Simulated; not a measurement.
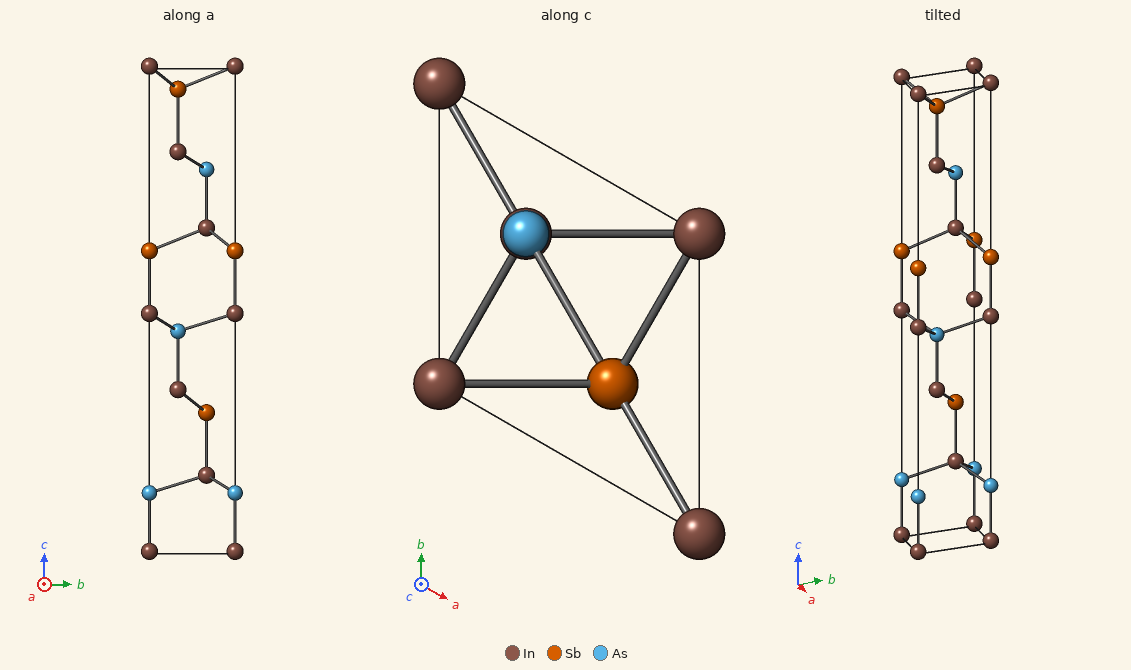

Ball-and-stick drawing of the structure, looking along the a axis, along the c axis and slightly off an axis. The parallelepiped is the conventional unit cell. Cell: a = 4.458 Å, b = 4.458 Å, c = 21.872 Å, α = 90.00°, β = 90.00°, γ = 120.00°.

- Formula: In₂SbAs.
- It belongs to space group R3m (No. 160) and has a rhombohedral (trigonal R) lattice.
- Content of the cell: 6 In, 3 Sb, 3 As (Z = 3).
- The neighbours of Sb are four In in a tetrahedral arrangement at about 2.8 Å. Each As atom has four In in a tetrahedral arrangement at about 2.6 to 2.7 Å around it. In takes two kinds of site: 3a with three Sb and one As in a tetrahedral arrangement (about 2.8 Å to Sb, 2.6 Å to As); 3a with three As and one Sb in a tetrahedral arrangement (about 2.7 Å to As, 2.8 Å to Sb).
- The bonds build a three-dimensional framework.

Origin of the cell: a structure listed in the Materials Project. Earlier steps of the study, as a rule a relaxation of our own, may have changed the cell and positions, so they can lie some per cent off the listed ones. The program was used for an electronic-structure calculation on it.

Time and hardware: the PBEsol single point behind this (4 atoms in its input) took 99 s (wall time) on 2 threads of AMD EPYC (Zen 3), with a peak memory of 0.85 GiB. Command: `dft run input.yaml --threads 2 --pin off --max-ram 5120MiB --backend cpu --events-out ev --progress --plain --runs-dir out`. The host was shared with other jobs. The program was a development build.
